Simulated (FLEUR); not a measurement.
**Tc: 5 runs along one coordinate**

System: Tc (P6₃/mmc, 2 atoms in the cell).
Method: Kohn-Sham DFT of a periodic cell, WC, all-electron, no spin polarisation (FLEUR MaX-R8.1 (later development tree)).

The 5 runs differ only in the geometry, by an even scaling of the cell at fixed fractional positions. The structure derives from an entry of the Crystallography Open Database.

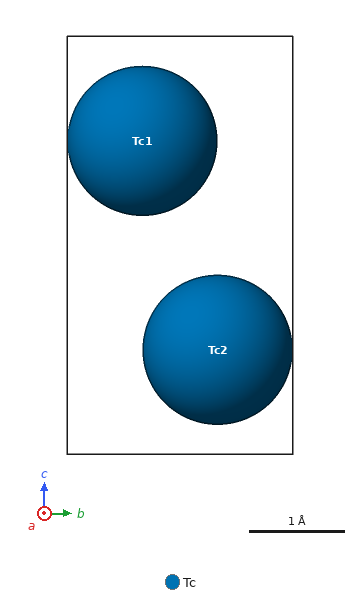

Figure 1. The structure of run 3 (spheres-only view of the cell of the calculation, along the a axis; atoms are numbered from 1 in the order of the input).

**Input of run 3**
```
<?xml version="1.0" encoding="UTF-8" standalone="no"?>
<fleurInput fleurInputVersion="0.39">
   <comment>
      Tc                                                                                                  
   </comment>
   <calculationSetup>
      <cutoffs Kmax="4.26" Gmax="13.2" GmaxXC="13.2" numbands="0"/>
      <scfLoop itmax="60" minDistance="0.00001" maxIterBroyd="15" imix="Anderson" alpha="0.05" precondParam="0.0" spinf="2.0" sdNocoIR="T"/>
      <coreElectrons ctail="T" frcor="F" kcrel="0" coretail_lmax="0"/>
      <xcFunctional name="wc" relativisticCorrections="F"/>
      <magnetism jspins="1"/>
      <soc l_soc="F" theta="0.0" phi="0.0" spav="F"/>
      <expertModes spex="0" secvar="F"/>
      <geometryOptimization l_f="F" forcealpha="1.0" forcemix="BFGS" epsdisp="0.00001" epsforce="0.00001"/>
      <ldaU l_linMix="F" mixParam="0.05" spinf="1.0"/>
   </calculationSetup>
   <cell>
      <bzIntegration valenceElectrons="30.0" mode="hist" fermiSmearingEnergy="0.00183747">
         <kPointListSelection listName="default-1"/>
         <!-- k-points included here -->
         <xi:include xmlns:xi="http://www.w3.org/2001/XInclude" href="kpts.xml"> </xi:include>
      </bzIntegration>
      <!-- symmetry operations included here -->
      <xi:include xmlns:xi="http://www.w3.org/2001/XInclude" href="sym.xml"> </xi:include>
      <bulkLattice scale="1.0000000000">
         <bravaisMatrix>
            <row-1>    5.1778495814039998     0.0000000000000000     0.0000000000000000</row-1>
            <row-2>   -2.5889247907019999     4.4841492745283826     0.0000000000000000</row-2>
            <row-3>    0.0000000000000000     0.0000000000000000     8.3110154959907998</row-3>
         </bravaisMatrix>
      </bulkLattice>
   </cell>
   <atomSpecies>
      <species name="Technetium (Tc)" element="Tc" atomicNumber="43">
         <mtSphere radius="2.3" gridPoints="783" logIncrement="0.016"/>
         <atomicCutoffs lmax="9" lnonsphr="7"/>
         <electronConfig flipSpins="F">
            <coreConfig>(1s1/2) (2s1/2) (2p1/2) (2p3/2) (3s1/2) (3p1/2) (3p3/2) (3d3/2) (3d5/2)</coreConfig>
            <valenceConfig>(4s1/2) (4p1/2) (4p3/2) (5s1/2) (4d3/2) (4d5/2)</valenceConfig>
            <stateOccupation state="(4d3/2)" spinUp="1.000000" spinDown="1.000000"/>
            <stateOccupation state="(4d5/2)" spinUp="1.500000" spinDown="1.500000"/>
         </electronConfig>
         <energyParameters s="5" p="5" d="4" f="4"/>
         <lo type="SCLO" l="0" n="4" eDeriv="0"/>
         <lo type="SCLO" l="1" n="4" eDeriv="0"/>
         <lo type="SCLO" l="1" n="4" eDeriv="1"/>
         <lo type="SCLO" l="2" n="4" eDeriv="2"/>
         <lo type="SCLO" l="3" n="4" eDeriv="2"/>
      </species>
   </atomSpecies>
   <atomGroups>
      <atomGroup species="Technetium (Tc)">
         <relPos label="                   1">-1.000/3.000 1.000/3.000 -1.000/4.000</relPos>
         <relPos label="                   2">1.000/3.000 -1.000/3.000 1.000/4.000</relPos>
         <force calculate="T" relaxXYZ="TTT"/>
      </atomGroup>
   </atomGroups>
   <output dos="F" band="F" slice="F">
      <checks vchk="F" cdinf="F"/>
      <bandDOS minEnergy="-.5*Htr" maxEnergy="0.5*Htr" sigma="0.015" storeEVData="T"/>
      <vacuumDOS vacdos="F" integ="F" star="F" nstars="0" locx1="0.0" locy1="0.0" locx2="0.0" locy2="0.0" nstm="0" tworkf="0.0"/>
      <unfoldingBand unfoldBand="F" supercellX="1" supercellY="1" supercellZ="1"/>
      <plotting iplot="0" polar="F">
         <plot TwoD="T" vec1="  1.0  0.0  0.0" vec2="  0.0  1.0  0.0" vec3="  0.0  0.0  1.0" zero="  0.0  0.0  0.0" file="plot"/>
      </plotting>
      <chargeDensitySlicing numkpt="0" minEigenval="0.0" maxEigenval="0.0" nnne="0" pallst="F"/>
      <specialOutput eonly="F"/>
      <moessbauerParams electricFieldGradient="T" isomerShift="T" coreHyperfine="T" valenceHyperfine="T"/>
      <magneticCircularDichroism mcd="F" energyLo="-10.0" energyUp="0.0"/>
   </output>
  <!-- We include the file relax.xml here to enable relaxations (see documentation) -->
  <xi:include xmlns:xi="http://www.w3.org/2001/XInclude" href="relax.xml"> <xi:fallback/> </xi:include>
</fleurInput>
```

Command:
```bash
inpgen -f crystal.txt -profile fastHighL; fleur_MPI
```

Run 2 has the same physical settings and fractional positions; its lattice vectors (Å) are:
```
   2.702968    0.000000    0.000000
  -1.351484    2.340839    0.000000
   0.000000    0.000000    4.338560
```

**Results, with one run withheld**

```tsv
run	volume per atom (Å³)	free energy per atom, from the lowest run given (meV)
1	13.440	30.68
2	13.726	?
3	14.297	0.00
4	14.869	36.10
5	15.155	67.61
```

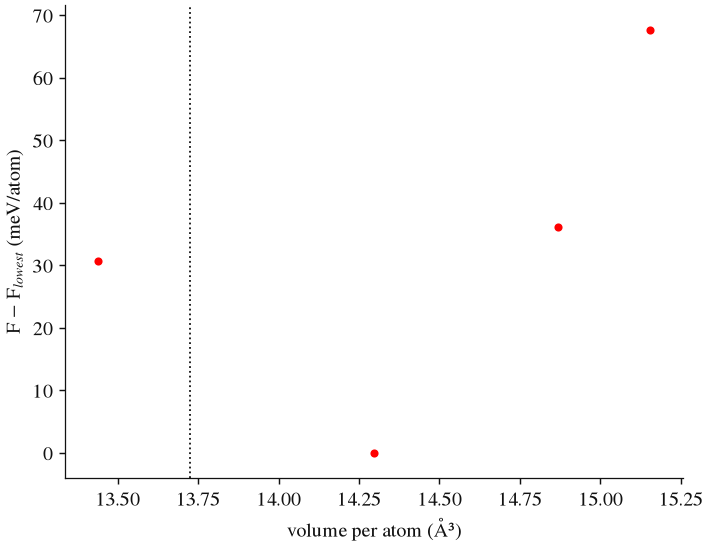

Figure 2. Free energy per atom of the runs given; the dotted line marks run 2.

What should run 2 give?

A quadratic polynomial in V^(−2/3) (the Birch–Murnaghan form), fitted to the 4 runs given, misses them by at most 0.13 meV per atom. With x = V^(−2/3) − 0.16883 Å⁻², it reads F = 4.2146 − 5462.7 x + 1.0827e+06 x² (meV per atom). At run 2 it gives 7.62 meV per atom, and the run itself gives 7.41. The fit has its minimum at 14.098 Å³ per atom, where V d²F/dV² gives 321 GPa. Cell shape and fractional positions are held, so this is the stiffness under even scaling; the relaxed bulk modulus wasn't computed.

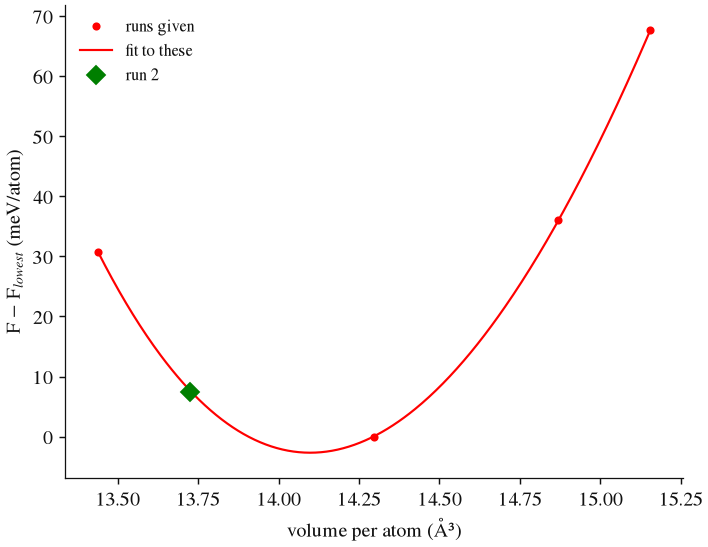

Figure 3. The fit and the withheld run.

**Output (run 2)**
```
Welcome to FLEUR        (www.flapw.de)
      MaX-Release 8.1          (www.max-centre.eu)

 ========== k-point set info ==========
 Selected k-point list: default-1
 k-point list type: mesh
 11 x 11 x 6
 Number of k points: 64

 ------------Calculation Setup---------------------------
 Number of MPI-tasks      :            1
 Number of PE/node        :            1
 Number of OMP-threads    :            1
 Most efficient MPI parallelization for:
           1           2           4           8          16          32          64
 Additional eigenvalue parallelization possible
 Number of basis functions:          323
 Approximate size of matrices (H+S) per k-point:         0.002 GB
 --------------------------------------------------------

 Iteration:     1   Distance:       8.47585524 me/bohr^3

 Iteration:     2   Distance:       7.59381781 me/bohr^3

 Iteration:     3   Distance:       2.50497389 me/bohr^3

 Iteration:     4   Distance:       0.94795187 me/bohr^3

 Iteration:     5   Distance:       0.59003063 me/bohr^3

 Iteration:     6   Distance:       0.05827638 me/bohr^3

 Iteration:     7   Distance:       0.04260921 me/bohr^3

 Iteration:     8   Distance:       0.00863535 me/bohr^3

 Iteration:     9   Distance:       0.00113237 me/bohr^3

 Iteration:    10   Distance:       0.00098699 me/bohr^3

 Iteration:    11   Distance:       0.00016241 me/bohr^3

 Iteration:    12   Distance:       0.00001153 me/bohr^3

 Iteration:    13   Distance:       0.00000541 me/bohr^3

 ********************************************************************
 Run finished successfully
 Stop message:
   all done
 ********************************************************************
```

Timing: 5 timed runs behind this (WC equation of state; inputs of 2 atoms) took 23 to 27 s of wall time each (median 25 s), on one thread of Arm Neoverse V1. The hosts were shared with other jobs.
